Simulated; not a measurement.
KMnAs, space group P4/nmm: site moment.

Level of theory: PBEsol; plane-wave spin-polarised DFT, collinear, default PAW files, self-consistent single point. Run with cutoff 420 eV, 8×4×4 k-mesh, Fermi-Dirac occupations, smearing width 0.1 eV, search for lower states off, initial order antiferro q=(0,1/2,0) +-+-, supercell matrix ([1, 0, 0], [0, 2, 0], [0, 0, 1]), start orbitals atoms, PAW set soft 2, starting moments 0 0 0 0 3.5 -3.5 3.5 -3.5 0 0 0 0 μB. Functional: PBEsol. The state is antiferromagnetic and need not be the lowest. The cell is a computed entry of a database, at its computed volume; whether it is the phase that this substance takes at low temperature was not checked, so the results belong to this structure alone. The program's own search for lower states was off in the run that this rests on.

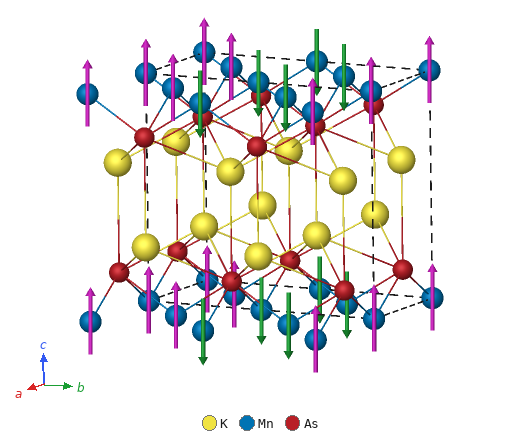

Site moment as arrows, the longest 3.69 μB. Up and down stand for the sign. Arrows give size and sign along the axis of quantisation, drawn up and down the page. The two directions have two colours. 2×1×1 cells are drawn. Some periodic images of atoms are drawn too.

Question: Describe the result.

Opposed moments of equal size cancel, so the cell has no net moment. Symmetry leaves 3 kinds of site among the 12 atoms, and equivalent atoms carry values of equal size. Of the site moment by atom, the largest in size is 3.69 μB, on Mn5.

Site moment by atom:

```csv
atom,site moment (μB)
K1,0.00
K2,0.00
K3,0.00
K4,0.00
Mn5,3.69
Mn6,-3.69
Mn7,3.69
Mn8,-3.69
As9,0.00
As10,0.00
As11,0.00
As12,0.00
```

The run (SCF, PBEsol, spin-polarised, KMnAs, 12 atoms, k-mesh 8×4×4, cutoff 420 eV) took 23 s on 4 threads of Arm Neoverse V2, shared host.

[Logs and program files are shortened in this print: banners, set-up blocks, solver, clock and traceback lines can be left out without a mark of their own.]

[Logs are printed without paths, hosts, clocks, repeated set-up lines and the standing remarks that a program may print on its own settings, such as how far it seeks lower states.]

[Hosts, paths, dates, database ids (printed as entryN), source tags and the programs' standing remarks are cut or masked in the printed files.]

[Where a cell is said to come from a database of computed structures, the database is the Materials Project.]
